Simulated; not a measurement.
# Single-point calculation of Ta

Ta (Im-3m, 1 atom in the cell), computed with DFT, PBE, dispersion d3bj, plane waves, PAW, spin-polarised.

The structure derives from an entry of the Crystallography Open Database. Figures and captions count atoms from 1; the log counts them from 0 in places.

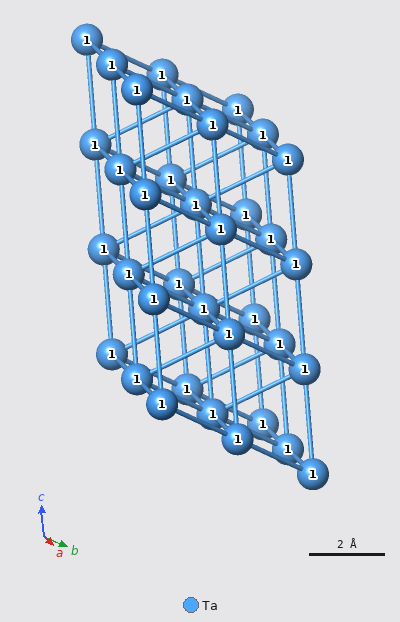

The structure (ball-and-stick view of the cell of the calculation, repeated 2 × 2 × 3, seen slightly off an axis; atoms are numbered from 1 in the order of the input).

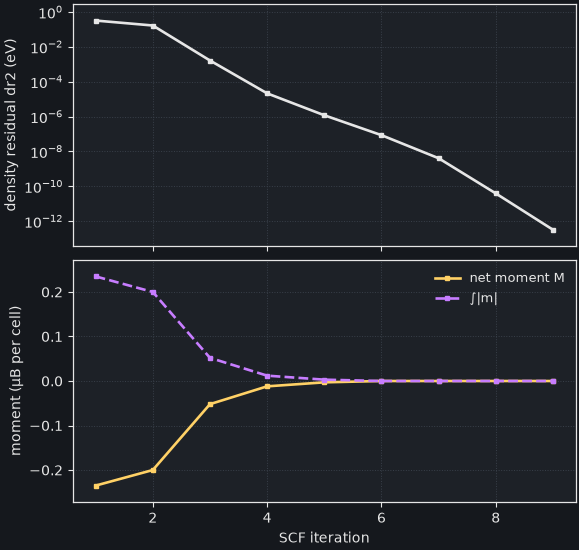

Convergence of the self-consistent field: density residual dr2 and magnetic moment against the SCF iteration. The residual falls at every step. The net moment goes from −0.2 to 0.0 μB per cell, and ∫|m| falls to zero.

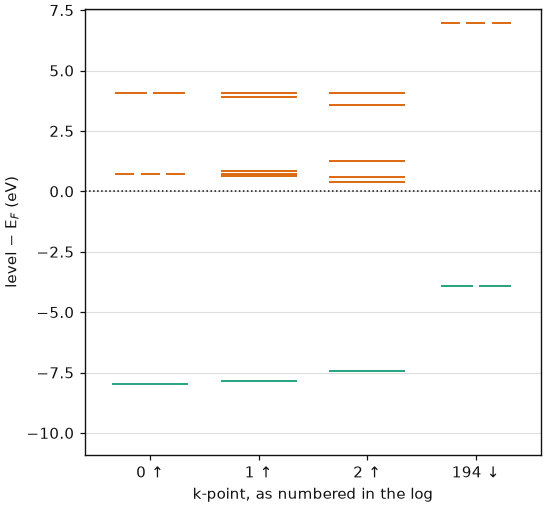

Kohn–Sham levels near the Fermi level (dotted) at the few k-points that the log prints; levels within 0.02 eV of each other stand side by side. The system is metallic on the full mesh.

The input and output of the run follow.

### Input
```yaml
crystal:
  lattice:
    - [-1.6424121967, 1.6424121967, 1.6424121967]
    - [1.6424121967, -1.6424121967, 1.6424121967]
    - [1.6424121967, 1.6424121967, -1.6424121967]
  atoms:
    - { symbol: Ta, position: [0.0, 0.0, 0.0], spin: -1.0 }
basis:
  ecutwfc: 420
kpoints:
  mp_grid: { grid: [18, 18, 18] }
hamiltonian:
  xc: pbe
  dispersion: d3bj
scf:
  occupations: { method: gaussian, width: 0.1 }
  mixing: { preconditioner: ldos }
output:
  forces: true
  eigenvalues: true
  stress: true
magnetization:
  spin_polarized: true
```

Launch command:
```bash
dft run input.yaml --threads 1 --pin off --max-ram 2560MiB --backend cpu --events-out ev --progress --plain --runs-dir out
```

### The program's output
```
Engine: dft, aarch64-unknown-linux-gnu
Pseudopotentials: kind: paw
Pseudopotential: Ta, paw, valence charge 13, recommended cutoff 420 eV (normal), Ta.paw
Functional definition: PBE
  parameter kappa = 0.804
  parameter beta = 0.06672455060314922
  exchange = pbe_x(kappa = kappa, mu = beta*pi^2/3)
  correlation = pbe_c(beta = beta)
Crystal: 1 atoms, lattice volume = 17.722 Å³
Basis set: ecut = 420 eV, 369 PW (Γ), exchange–correlation on 40×40×40 points (8 copies of the dense FFT grid, shifted against one another)
Bands: 11, of which v1, the nominal top of the filled ones, is band 7 counted from 1 (6 counted from 0)
Symmetry: 48 space group operations
Space group: Im-3m (ITA 229), of the structure as read, at distance tolerance 2.6e-5 Å
Magnetic group: BNS 229.140 (UNI 1642), of the structure as read, at distance tolerance 2.6e-5 Å
k-points: 195 of 5832
Non-local potential: Ta, projectors of the file, l = 0: 3, l = 1: 2, l = 2: 2, l = 3: 1
PAW form: soft (Blöchl's): semilocal exchange-correlation on the pseudo side does not see the compensation charge
PAW one-centre angular grid: Ta, 590 points (default); XC on 64 Gauss nodes
Initial density: superposition of atomic densities (chi_scale 0.1, normalization cell)
Starting moments: Σ|m| = 1 μB on 1 of 1 site
Initial wavefunctions: pseudopotential atomic-orbital guess
Functional: x = pbe(κ = 0.804, μ = 0.2195149727645171), c = pbe(β = 0.06672455060314922)
spin=Collinear: LDOS preconditioning applied to the charge; magnetization (m = ρ↑ − ρ↓) channel mixes plain (no charge-response kernel on spin).
iter 1 solved again at ethr=2.45e-3 eV; its pass at ethr=3.10e-3 eV (dr2=3.18e-1 eV) is discarded
SCF iter   1: F=—  HF=-9933.039304 eV  |F-HF|=—  |Δ(HF+E_count)|=         —  Δρ=4.27e-2 (↑2.35e-2 ↓4.27e-2)  dr2=3.19e-1  dr2_m=1.16e-1  M=-0.235 μB ∫|m|=0.235 μB  β_m=0.30  ethr=2.45e-3  ⟨swp⟩=1.0  Hψ=29740  notcnv=0
Mixer restart at iter 1: flushing history
SCF iter   2: F=—  HF=-9932.961750 eV  |F-HF|=—  |Δ(HF+E_count)|=   7.76e-2  Δρ=3.10e-2 (↑1.80e-2 ↓3.10e-2)  dr2=1.66e-1  dr2_m=6.25e-2  M=-0.200 μB ∫|m|=0.200 μB  β_m=0.65  ethr=2.45e-3  ⟨swp⟩=1.0  Hψ=4292  notcnv=0
SCF iter   3: F=—  HF=-9932.913462 eV  |F-HF|=—  |Δ(HF+E_count)|=   4.83e-2  Δρ=3.73e-3 (↑3.73e-3 ↓3.71e-3)  dr2=1.63e-3  dr2_m=1.19e-3  M=-0.052 μB ∫|m|=0.052 μB  β_m=0.82  ethr=1.28e-3  ⟨swp⟩=2.8  Hψ=8052  notcnv=0  defer=3
SCF iter   4: F=—  HF=-9932.917408 eV  |F-HF|=—  |Δ(HF+E_count)|=   3.95e-3  Δρ=6.85e-4 (↑5.11e-4 ↓6.85e-4)  dr2=2.13e-5  dr2_m=4.77e-5  M=-0.012 μB ∫|m|=0.012 μB  β_m=0.91  ethr=1.25e-5  ⟨swp⟩=2.3  Hψ=6105  notcnv=0  defer=4
SCF iter   5: F=—  HF=-9932.917588 eV  |F-HF|=—  |Δ(HF+E_count)|=   1.80e-4  Δρ=1.90e-4 (↑1.76e-4 ↓1.90e-4)  dr2=1.18e-6  dr2_m=4.63e-6  M=-0.003 μB ∫|m|=0.003 μB  β_m=0.95  ethr=1.64e-7  ⟨swp⟩=2.0  Hψ=6568  notcnv=0  defer=4
SCF iter   6: F=—  HF=-9932.917598 eV  |F-HF|=—  |Δ(HF+E_count)|=   9.67e-6  Δρ=2.57e-5 (↑2.53e-5 ↓2.57e-5)  dr2=8.52e-8  dr2_m=6.86e-8  M=-0.000 μB ∫|m|=0.000 μB  β_m=0.98  ethr=9.09e-9  ⟨swp⟩=2.0  Hψ=6703  notcnv=0  defer=4
SCF iter   7: F=—  HF=-9932.917598 eV  |F-HF|=—  |Δ(HF+E_count)|=   8.63e-8  Δρ=5.09e-6 (↑5.09e-6 ↓3.38e-6)  dr2=4.05e-9  dr2_m=1.84e-9  M=-0.000 μB ∫|m|=0.000 μB  β_m=0.99  ethr=6.56e-10  ⟨swp⟩=2.0  Hψ=6492  notcnv=0  defer=4
SCF iter   8: F=—  HF=-9932.917598 eV  |F-HF|=—  |Δ(HF+E_count)|=   1.62e-9  Δρ=4.58e-7 (↑4.58e-7 ↓3.54e-7)  dr2=3.89e-11  dr2_m=4.33e-12  M=0.000 μB ∫|m|=0.000 μB  β_m=0.99  ethr=3.12e-11  ⟨swp⟩=2.5  Hψ=6598  notcnv=0  defer=4
SCF iter   9: F=-9932.917598 eV  HF=-9932.917598 eV  |F-HF|=0.00e0  |Δ(HF+E_count)|=  4.18e-11  Δρ=4.58e-8 (↑3.22e-8 ↓4.58e-8)  dr2=3.21e-13  dr2_m=4.97e-14  M=-0.000 μB ∫|m|=0.000 μB  ethr=1.00e-12  ⟨swp⟩=1.0  Hψ=11021  notcnv=0
SCF 1 converged in 9 iterations: F = -9932.917598 eV  dr2 = 3.21e-13
  greatest PAW one-centre occupation: 1.000 electrons in one spin orbital (limit 2), on the Ta atom at site 0 (counted from 0), in its partial waves of l = 0
the search or the solves at the SCF's close seem to have found levels that the self-consistency loop had missed (the run counts 4). By its estimate they hold under 1e-12 electrons; where the run keeps them, the occupations were computed again with them
WARN: the starting moments were not kept: the SCF closed with an absolute magnetisation of 2.0e-7 μB, where they sum to 1 μB in size (1 site). That is at most 0.1 of that sum. Measured as dr2_m measures the in/out step, that magnetisation stands 1.0e-14 eV from none, at or under the dr2_threshold of 1.0e-7 eV: it is no larger than a step whose dr2_m would equal this threshold. The system may hold no moment; this SCF shows only that its start led to no more than that. To try another start: raise the starting moments (crystal.atoms[].spin, magnetization.per_species, magnetization.initial_magnetization, or on a non-collinear deck that types none of these the spinor_matrix: blocks that start its atoms; where the total moment is fixed, keep their sum and leave initial_magnetization as it is; typed ones take the place of any that the run laid by itself, positive ones on a crystal's lanthanoids without a Hubbard term where scf.initial_density.shell_occupations: [] is typed) or, if the notice of its spin-set hold's release reads "site moments contracting" or "site moments show no strong build", lengthen the hold (scf.mixing.spin_hold: { on: { confirm: 4 } }). Each may lead to a state that holds a moment. A second SCF, from the converged charge density, with the starting moments and any scf.initial_density.shell_occupations laid on it anew, would have followed, and was not run: the deck does not ask for one (magnetization.retry_lost_moments is false, the default). To let it run, set magnetization.retry_lost_moments: true and run the deck again, where that key's refused combinations let it; where memory then withholds it, that run's warning says so.
SCF converged after 9 iterations
Magnetization: -0.0000 μB (6.5000 up, 6.5000 down)
Absolute magnetization: 0.0000 μB (∫|ρ↑−ρ↓|, with the PAW one-centre terms)
Spin contamination: 0.0000 ħ² per cell (⟨S²⟩ above its minimum at these occupations)
Per-site moments (μB) at R_I (Å): [(-1.3086905828108352e-7, 1.1734558158077737)]
Free energy (F): -9932.917598 eV
Harris-Foulkes:  -9932.917598 eV  (|F-HF|=0.00e0)
Internal energy: -9932.911603 eV  (E = F + TS)
E sigma→0 (E₀):  -9932.914601 eV
Entropy (-TS):   -0.005994 eV (-5.994 meV/atom)
Fermi energy:    18.999950 eV
--- Per-component energies (eV) ---
  E_band       = -98.620523
  E_kinetic    = 366.823708
  E_local      = -538.199609  (includes V_loc(G=0)·N_el)
  E_nonlocal   = 15.106935
  E_hartree    = 187.655182
  E_xc         = -218.763675
  E_vxc        = -204.455981  (∫ρ·V_xc dr)
  E_paw        = -8396.809555  (= ΣΔE_a)
  E_vpaw       = -113.206079  (= ΣTr[D̂ρ^β])
  E_aug_tail   = 0.000148  (compensation charges beyond the density's cutoff)
  E_ewald      = -1348.050827
  E_disp       = -0.673911  (pairwise vdW)
  E_smearing   = -0.005994  (= −TS)
  E_closure    = 0.000000  (closes the sum)
  Σ components = -9932.917598   (vs F -9932.917598, Δ=0.00e0)
--- Forces (eV/Å), atoms counted from 1 ---
  atom   1  Ta    -0.00000000    -0.00000000     0.00000000
  max |Σ_I F_I| component: 5.55e-32 eV/Å
--- Stress (GPa, compression-positive) ---
        0.020759       0.000000      -0.000000
        0.000000       0.020759      -0.000000
       -0.000000       0.000000       0.020759
  P = ⅓ Tr σ = 0.0208 GPa (0.208 kbar)
--- Band table (eV; the first three rows and the last of 390) ---
  k-point 0 ↑: bands = ["-48.0409", "-13.9687", "-13.9687", "-13.9687", "11.0267", "19.7230", "19.7230", "19.7230", "23.0549", "23.0549", "33.6727"]
  k-point 1 ↑: bands = ["-48.0372", "-14.0095", "-13.9812", "-13.9689", "11.1672", "19.6302", "19.6971", "19.8615", "22.8998", "23.0547", "33.8016"]
  k-point 2 ↑: bands = ["-48.0264", "-14.1256", "-14.0171", "-13.9696", "11.5740", "19.3749", "19.5872", "20.2724", "22.5773", "23.0618", "34.1300"]
  k-point 194 ↓: bands = ["-47.8238", "-14.8316", "-14.8316", "-14.8316", "15.0846", "15.0846", "25.9642", "25.9642", "25.9642", "27.7429", "27.7429"]
```

### Results in brief

```csv
quantity,value
outcome,converged
space group (tolerance 0.01 Å),Im-3m (229)
electrons treated,13
free energy,−9932.9176 eV
Fermi energy,19.000 eV
gap on the k-point mesh,none (metallic)
net moment of the cell,0.00 μB
integrated absolute moment,0.00 μB
pressure,0.02 GPa
largest force (length of the vector),under 0.001 eV/Å
hardware,"1 thread of Arm Neoverse V1, 24 GiB of memory available, shared host"
wall time,6.6 s
peak memory,0.33 GiB
```

### Remarks

Settings chosen away from the usual ones: magnetization set to {"spin_polarized": true}; scf.mixing.preconditioner set to ldos. The program warns: some starting moments were not kept. Spin–orbit coupling is left out, which matters for Ta.
